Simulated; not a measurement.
# Spin waves in Mn₂SnS₄

Mn₂SnS₄ (space group Cmmm, No. 65), a = 7.353 Å, b = 10.414 Å and c = 3.680 Å. Magnons computed with LDA with a Hubbard term (U − J = 5.2 eV on Mn, a chosen value on which the result depends), from exchange couplings between the atomic moments.

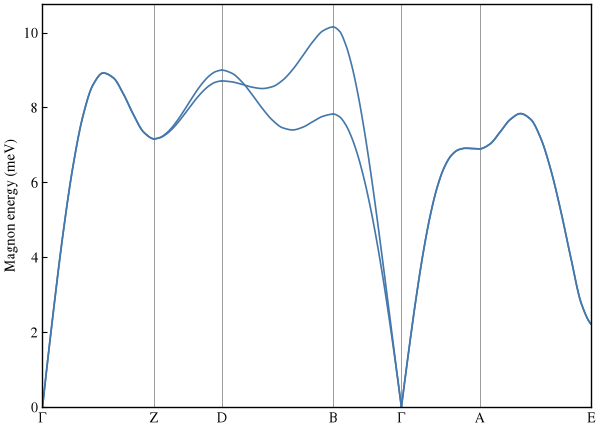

The order computed is antiferromagnetic, with moments of 4.42 μB on Mn. Of the magnetic orders that were compared for this material it has the lowest energy; the real crystal may still order differently. Two branches, one for each magnetic atom of the cell, reach up to 10.2 meV, at B. From Γ towards Z the energy starts out roughly in proportion to the wavevector, as it should in an antiferromagnet. Spin–orbit coupling, which would open a small gap at Γ, is left out.

The structure is taken as given: this run doesn't tell whether it is the form that the compound takes at room conditions.

Run time: 22 min on 4 threads of Arm Neoverse V1, shared host (SCF, exchange couplings and bands, from a saved state, LDA+U, spin-polarised, Mn2SnS4, 7 atoms, k-mesh 6×6×8, cutoff 420 eV). The earlier runs whose files it reads are not counted.
